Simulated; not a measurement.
Start from this file.

Space group Fm-3m (No. 225). a = 4.502 Å, b = 4.502 Å, c = 4.502 Å, α = 90.00°, β = 90.00°, γ = 90.00°
| atom | site | symmetry | x | y | z |
| --- | --- | --- | --- | --- | --- |
| Hf | 4a | m-3m | 0.0000 | 0.0000 | 0.0000 |
| N | 4b | m-3m | 0.5000 | 0.0000 | 0.0000 |

Describe what this structure looks like.

Answer. The formula is HfN. Its lattice is face-centred cubic, its space group Fm-3m (No. 225). Prototype: rock salt (NaCl type). It has 8 atoms to the cell (4 Hf, 4 N).

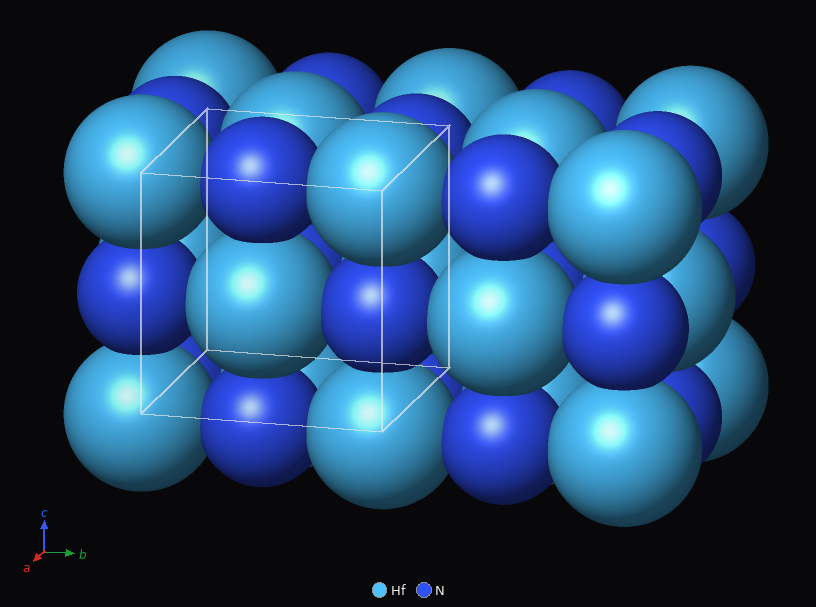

Space-filling drawing of the structure, looking slightly off an axis. A 1×2×1 array of cells is drawn; the conventional unit cell has the solid edges.

The model was built from a structure as deposited in the Crystallography Open Database. Earlier steps of the study, as a rule a relaxation of our own, may have changed the cell and positions, so they can lie some per cent off the listed ones. It was run through an electronic-structure code as a DFT input.

The PBEsol single point behind this (4 atoms in its input) took 6.5 min on 2 threads of AMD EPYC (Zen 3), with a peak memory of 3.6 GiB. The host was shared, so the time is rough. The program was a development build.
